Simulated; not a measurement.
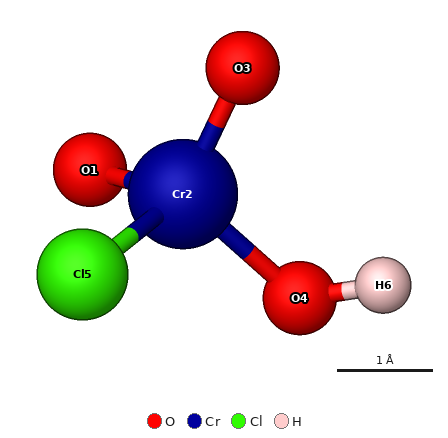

*The starting structure (ball-and-stick view, seen at a tilt; atoms are numbered from 1 in the order of the input). Sticks mark near contacts.*

Bond lengths as drawn: Cl–Cr 2.12 Å, Cr–O 1.54 to 1.73 Å and H–O 0.97 Å.

# Molecular dynamics of CrHClO3 (part 1 of 2)

- system: CrHClO3
- method: RKS PBE/def2-SVP

The geometry comes from this level: PBE0-D4/def2-TZVP. Figures and captions count atoms from 1; the log counts them from 0 in places.

Input file
```yaml
crystal:
  periodic: [false, false, false]
  atoms:
    - {symbol: O, position_ang: [0.142065, -1.797722, -0.396066]}
    - {symbol: Cr, position_ang: [0.263529, -0.291817, -0.100312]}
    - {symbol: O, position_ang: [1.218563, -0.059385, 1.087079]}
    - {symbol: O, position_ang: [-1.308396, 0.338584, 0.257638]}
    - {symbol: Cl, position_ang: [1.062275, 0.692070, -1.799584]}
    - {symbol: H, position_ang: [-1.335936, 1.054271, 0.905043]}
basis:
  gaussian: {orbitals: def2-SVP}
hamiltonian: {xc: {name: PBE}}
md: {timestep: 0.5 fs, n_steps: 30, ensemble: nvt_nose_hoover, temperature: 300, initial_velocities: maxwell_boltzmann, seed: 992}
```

Machine: 4 threads of Arm Neoverse V1, 23 GiB of memory available, shared host.

Launch command:
```bash
dft run in.yaml --threads 4 --pin off --events-out ev --progress --plain --max-ram 10444MiB
```

Log
```
Functional definition: PBE
  name "PBE"
  cite "Perdew, Burke & Ernzerhof, Phys. Rev. Lett. 77, 3865 (1996) doi:10.1103/PhysRevLett.77.3865"
  parent pbe
  parameter kappa = 0.804
  parameter beta = 0.06672455060314922
  exchange = pbe_x(kappa = kappa, mu = beta*pi^2/3)
  correlation = pbe_c(beta = beta)
1079 factors; their error is unknown
mean field evaluation 1: about -47058.9420 eV, gradient 9.4e1 eV
mean field evaluation 2: about -46727.0735 eV, gradient 3.9e2 eV
mean field evaluation 4: about -47072.4215 eV, gradient 4.6e1 eV
mean field evaluation 8: about -47072.9139 eV, gradient 4.3e1 eV
mean field evaluation 16: about -47075.4368 eV, gradient 4.4e-4 eV
mean field -47075.43678104 eV, -1729.9903928262 hartree, gradient 1.6e-5 eV, S^2 0.000000; 0 other end points of the search recorded, 0 dependent functions left out
the calculation of the forces begins
reference -47075.43687417 eV, -1729.9903962485 hartree; 33, 33 occupied and 63, 63 virtual orbitals, 1079 factors
md step     0: t =     0.00 fs  T =   300.0 K  F+E_penalty+E_count = -47075.43678104 eV  E_kin = 0.155112 eV  conserved = -47075.28166904 eV  (51 SCF iters)
these checks for a lower state are left out or cut short: starts, cluster_reference, orbital_swaps, neighbouring_geometries, increment
1079 factors; their error is unknown
mean field -47075.44191981 eV, -1729.9905816723 hartree, gradient 2.5e-5 eV, S^2 0.000000; 0 other end points of the search recorded, 0 dependent functions left out
the calculation of the forces begins
reference -47075.44201284 eV, -1729.9905850913 hartree; 33, 33 occupied and 63, 63 virtual orbitals, 1079 factors
md step     1: t =     0.50 fs  T =   309.7 K  F+E_penalty+E_count = -47075.44191981 eV  E_kin = 0.160109 eV  conserved = -47075.28181118 eV  (34 SCF iters)
[... from here on the SCF iterations and repeated set-up lines of each step are left out, up to the last step ...]
md step     2: t =     1.00 fs  T =   307.1 K  F+E_penalty+E_count = -47075.44050948 eV  E_kin = 0.158767 eV  conserved = -47075.28174223 eV  (34 SCF iters)
md step     3: t =     1.50 fs  T =   293.9 K  F+E_penalty+E_count = -47075.43346737 eV  E_kin = 0.151937 eV  conserved = -47075.28153006 eV  (34 SCF iters)
md step     4: t =     2.00 fs  T =   276.0 K  F+E_penalty+E_count = -47075.42399627 eV  E_kin = 0.142714 eV  conserved = -47075.28128138 eV  (34 SCF iters)
md step     5: t =     2.50 fs  T =   260.8 K  F+E_penalty+E_count = -47075.41595191 eV  E_kin = 0.134863 eV  conserved = -47075.28108839 eV  (34 SCF iters)
md step     6: t =     3.00 fs  T =   254.1 K  F+E_penalty+E_count = -47075.41236978 eV  E_kin = 0.131362 eV  conserved = -47075.28100830 eV  (34 SCF iters)
md step     7: t =     3.50 fs  T =   258.1 K  F+E_penalty+E_count = -47075.41451620 eV  E_kin = 0.133456 eV  conserved = -47075.28106292 eV  (34 SCF iters)
md step     8: t =     4.00 fs  T =   271.3 K  F+E_penalty+E_count = -47075.42152173 eV  E_kin = 0.140287 eV  conserved = -47075.28124052 eV  (34 SCF iters)
md step     9: t =     4.50 fs  T =   288.4 K  F+E_penalty+E_count = -47075.43058526 eV  E_kin = 0.149102 eV  conserved = -47075.28149358 eV  (34 SCF iters)
md step    10: t =     5.00 fs  T =   301.8 K  F+E_penalty+E_count = -47075.43777298 eV  E_kin = 0.156051 eV  conserved = -47075.28173646 eV  (35 SCF iters)
md step    11: t =     5.50 fs  T =   304.7 K  F+E_penalty+E_count = -47075.43940599 eV  E_kin = 0.157567 eV  conserved = -47075.28185829 eV  (35 SCF iters)
md step    12: t =     6.00 fs  T =   294.0 K  F+E_penalty+E_count = -47075.43377977 eV  E_kin = 0.152034 eV  conserved = -47075.28176933 eV  (35 SCF iters)
md step    13: t =     6.50 fs  T =   272.8 K  F+E_penalty+E_count = -47075.42246969 eV  E_kin = 0.141023 eV  conserved = -47075.28147489 eV  (35 SCF iters)
md step    14: t =     7.00 fs  T =   249.6 K  F+E_penalty+E_count = -47075.41012678 eV  E_kin = 0.129038 eV  conserved = -47075.28112176 eV  (35 SCF iters)
md step    15: t =     7.50 fs  T =   234.6 K  F+E_penalty+E_count = -47075.40218260 eV  E_kin = 0.121289 eV  conserved = -47075.28093219 eV  (34 SCF iters)
md step    16: t =     8.00 fs  T =   233.1 K  F+E_penalty+E_count = -47075.40151945 eV  E_kin = 0.120527 eV  conserved = -47075.28103726 eV  (34 SCF iters)
md step    17: t =     8.50 fs  T =   242.2 K  F+E_penalty+E_count = -47075.40654269 eV  E_kin = 0.125234 eV  conserved = -47075.28136145 eV  (35 SCF iters)
md step    18: t =     9.00 fs  T =   252.7 K  F+E_penalty+E_count = -47075.41228575 eV  E_kin = 0.130658 eV  conserved = -47075.28169025 eV  (35 SCF iters)
md step    19: t =     9.50 fs  T =   255.0 K  F+E_penalty+E_count = -47075.41359609 eV  E_kin = 0.131827 eV  conserved = -47075.28184220 eV  (35 SCF iters)
md step    20: t =    10.00 fs  T =   244.2 K  F+E_penalty+E_count = -47075.40792452 eV  E_kin = 0.126237 eV  conserved = -47075.28177227 eV  (35 SCF iters)
md step    21: t =    10.50 fs  T =   221.8 K  F+E_penalty+E_count = -47075.39613406 eV  E_kin = 0.114679 eV  conserved = -47075.28155192 eV  (35 SCF iters)
md step    22: t =    11.00 fs  T =   194.1 K  F+E_penalty+E_count = -47075.38151459 eV  E_kin = 0.100333 eV  conserved = -47075.28129049 eV  (35 SCF iters)
md step    23: t =    11.50 fs  T =   168.5 K  F+E_penalty+E_count = -47075.36808722 eV  E_kin = 0.087124 eV  conserved = -47075.28108502 eV  (35 SCF iters)
md step    24: t =    12.00 fs  T =   151.3 K  F+E_penalty+E_count = -47075.35906754 eV  E_kin = 0.078207 eV  conserved = -47075.28099431 eV  (35 SCF iters)
md step    25: t =    12.50 fs  T =   145.1 K  F+E_penalty+E_count = -47075.35588899 eV  E_kin = 0.074997 eV  conserved = -47075.28103976 eV  (35 SCF iters)
md step    26: t =    13.00 fs  T =   148.5 K  F+E_penalty+E_count = -47075.35783407 eV  E_kin = 0.076788 eV  conserved = -47075.28120878 eV  (35 SCF iters)
md step    27: t =    13.50 fs  T =   156.6 K  F+E_penalty+E_count = -47075.36225114 eV  E_kin = 0.080978 eV  conserved = -47075.28145378 eV  (35 SCF iters)
md step    28: t =    14.00 fs  T =   162.2 K  F+E_penalty+E_count = -47075.36536500 eV  E_kin = 0.083880 eV  conserved = -47075.28168658 eV  (23 SCF iters)
md step    29: t =    14.50 fs  T =   158.8 K  F+E_penalty+E_count = -47075.36367839 eV  E_kin = 0.082105 eV  conserved = -47075.28179787 eV  (35 SCF iters)
these checks for a lower state are left out or cut short: starts, cluster_reference, orbital_swaps, neighbouring_geometries, increment
1079 factors; their error is unknown
mean field -47075.35567433 eV, -1729.9874122097 hartree, gradient 1.7e-5 eV, S^2 0.000000; 0 other end points of the search recorded, 0 dependent functions left out
the calculation of the forces begins
reference -47075.35576755 eV, -1729.9874156353 hartree; 33, 33 occupied and 63, 63 virtual orbitals, 1079 factors
1079 factors; their error is unknown
mean field -47075.35567433 eV, -1729.9874122097 hartree, gradient 1.7e-5 eV, S^2 0.000000; 1 other end points of the search recorded, 0 dependent functions left out
the calculation of the forces begins
reference -47075.35576755 eV, -1729.9874156353 hartree; 33, 33 occupied and 63, 63 virtual orbitals, 1079 factors
md step    30: t =    15.00 fs  T =   143.6 K  F+E_penalty+E_count = -47075.35567433 eV  E_kin = 0.074222 eV  conserved = -47075.28170013 eV  (23 SCF iters)
```

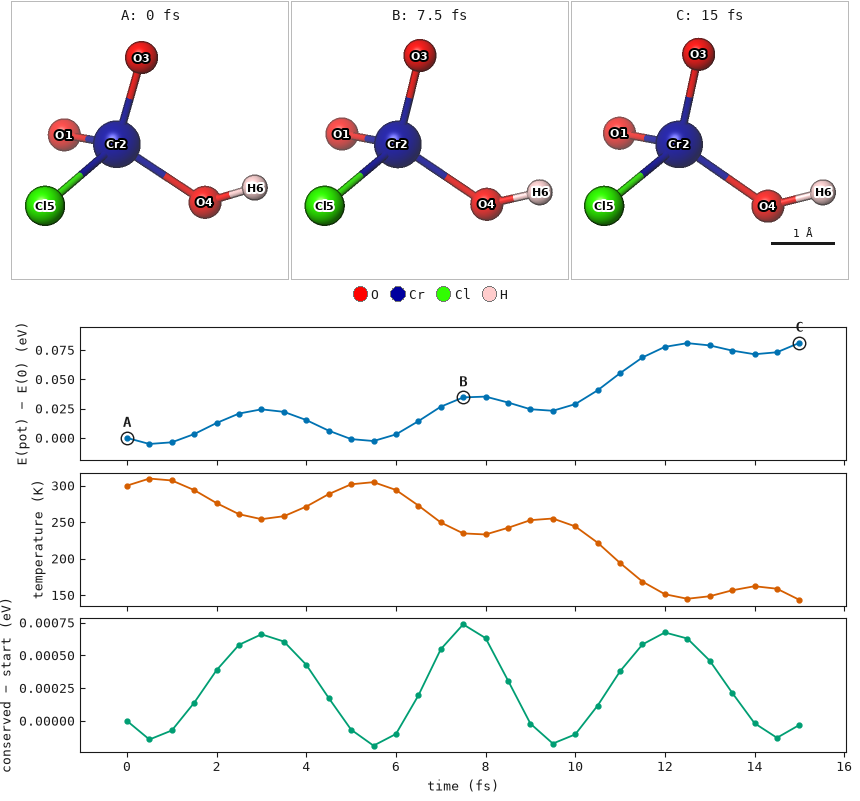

*Frames of the molecular dynamics (ball-and-stick, seen at a tilt) above the curves, on which the letters mark them.*

The trajectory kept here has 31 frames over 15 fs. The temperature starts at 300 K, ranges from 144 to 310 K and averages 195 K over the second half. The potential energy ends 0.081 eV above its first value. The conserved quantity stays within 0.00093 eV. After an unweighted best fit of the last frame on the first, the root-mean-square displacement is 0.09 Å, and H6 has moved furthest (0.15 Å).

```
Total energy: -47075.35576755 eV, -1729.9874156353 hartree
Atom 0 at     0.213171    -1.829674    -0.435883 Å, force    -0.449707     1.244681     0.370498 eV/Å
Atom 1 at     0.236745    -0.284367    -0.077295 Å, force     0.918936    -0.816295     0.243446 eV/Å
Atom 2 at     1.285161    -0.086925     1.088908 Å, force    -1.017728     0.065745    -0.654440 eV/Å
Atom 3 at    -1.358480     0.396996     0.240816 Å, force     0.543865    -0.983261    -0.545743 eV/Å
Atom 4 at     1.067554     0.682618    -1.810146 Å, force    -0.074778     0.058574     0.084552 eV/Å
Atom 5 at    -1.530682     1.019513     0.959147 Å, force     0.079412     0.430555     0.501687 eV/Å
Dipole moment:    -0.305060     0.375568     0.273151 e Å
```

Trajectory as extended XYZ (Å, eV, eV/Å), 31 frames, from step=0 to step=30
```
6
Properties=species:S:1:pos:R:3:forces:R:3 step=0 time_fs=0.0 energy=-47075.43678 temperature=300.0
O     0.1421   -1.7977   -0.3961   -0.1188  -1.2425  -0.2211
Cr    0.2635   -0.2918   -0.1003   -0.4548   0.7522  -0.4479
O     1.2186   -0.0594    1.0871    0.7349   0.1652   0.9600
O    -1.3084    0.3386    0.2576   -0.3372  -0.4608  -0.3975
Cl    1.0623    0.6921   -1.7996    0.1847   0.2214  -0.3894
H    -1.3359    1.0543    0.9050   -0.0088   0.5644   0.4958
6
Properties=species:S:1:pos:R:3:forces:R:3 step=1 time_fs=0.5 energy=-47075.44192 temperature=309.7
O     0.1450   -1.7969   -0.3971   -0.1400  -1.3053  -0.2322
Cr    0.2625   -0.2921   -0.0997   -0.4115   0.8661  -0.3808
O     1.2208   -0.0605    1.0867    0.6869   0.1578   0.9114
O    -1.3098    0.3405    0.2566   -0.3494  -0.0715  -0.0291
Cl    1.0624    0.6916   -1.7997    0.1784   0.2173  -0.3797
H    -1.3488    1.0614    0.9145    0.0356   0.1355   0.1103
6
Properties=species:S:1:pos:R:3:forces:R:3 step=2 time_fs=1.0 energy=-47075.44051 temperature=307.1
O     0.1479   -1.7963   -0.3982   -0.1600  -1.3532  -0.2407
Cr    0.2615   -0.2924   -0.0991   -0.3621   0.9658  -0.3078
O     1.2232   -0.0615    1.0865    0.6313   0.1492   0.8538
O    -1.3112    0.3424    0.2556   -0.3713   0.3011   0.3301
Cl    1.0624    0.6911   -1.7998    0.1718   0.2132  -0.3695
H    -1.3616    1.0689    0.9241    0.0903  -0.2761  -0.2658
6
Properties=species:S:1:pos:R:3:forces:R:3 step=3 time_fs=1.5 energy=-47075.43347 temperature=293.9
O     0.1508   -1.7959   -0.3993   -0.1787  -1.3850  -0.2465
Cr    0.2605   -0.2926   -0.0985   -0.3075   1.0495  -0.2308
O     1.2257   -0.0626    1.0864    0.5683   0.1398   0.7880
O    -1.3127    0.3443    0.2547   -0.3962   0.6124   0.6380
Cl    1.0625    0.6907   -1.8000    0.1648   0.2087  -0.3587
H    -1.3742    1.0757    0.9332    0.1492  -0.6254  -0.5901
6
Properties=species:S:1:pos:R:3:forces:R:3 step=4 time_fs=2.0 energy=-47075.42400 temperature=276.0
O     0.1537   -1.7957   -0.4005   -0.1960  -1.3997  -0.2490
Cr    0.2595   -0.2928   -0.0979   -0.2489   1.1159  -0.1515
O     1.2282   -0.0636    1.0865    0.4985   0.1296   0.7147
O    -1.3142    0.3464    0.2538   -0.4169   0.8371   0.8699
Cl    1.0627    0.6902   -1.8002    0.1574   0.2040  -0.3470
H    -1.3865    1.0810    0.9408    0.2059  -0.8869  -0.8372
6
Properties=species:S:1:pos:R:3:forces:R:3 step=5 time_fs=2.5 energy=-47075.41595 temperature=260.8
O     0.1566   -1.7957   -0.4016   -0.2118  -1.3965  -0.2481
Cr    0.2584   -0.2929   -0.0973   -0.1874   1.1641  -0.0712
O     1.2309   -0.0646    1.0866    0.4224   0.1189   0.6348
O    -1.3158    0.3485    0.2531   -0.4274   0.9640   1.0132
Cl    1.0628    0.6898   -1.8004    0.1496   0.1988  -0.3344
H    -1.3982    1.0841    0.9464    0.2547  -1.0493  -0.9944
6
Properties=species:S:1:pos:R:3:forces:R:3 step=6 time_fs=3.0 energy=-47075.41237 temperature=254.1
O     0.1594   -1.7960   -0.4029   -0.2263  -1.3754  -0.2435
Cr    0.2574   -0.2930   -0.0967   -0.1240   1.1936   0.0085
O     1.2336   -0.0656    1.0868    0.3408   0.1078   0.5493
O    -1.3175    0.3508    0.2525   -0.4228   0.9897   1.0628
Cl    1.0629    0.6894   -1.8006    0.1413   0.1932  -0.3207
H    -1.4093    1.0848    0.9497    0.2911  -1.1090  -1.0564
6
Properties=species:S:1:pos:R:3:forces:R:3 step=7 time_fs=3.5 energy=-47075.41452 temperature=258.1
O     0.1621   -1.7964   -0.4041   -0.2394  -1.3364  -0.2352
Cr    0.2563   -0.2930   -0.0961   -0.0596   1.2046   0.0864
O     1.2363   -0.0665    1.0872    0.2545   0.0965   0.4593
O    -1.3192    0.3533    0.2521   -0.3991   0.9141   1.0163
Cl    1.0631    0.6890   -1.8009    0.1326   0.1872  -0.3060
H    -1.4198    1.0828    0.9504    0.3110  -1.0659  -1.0209
```

Cost: the run behind this (6 atoms in its input) took 36 s of wall time on 4 threads of Arm Neoverse V1. The machine was shared with other jobs. The program was a development build.
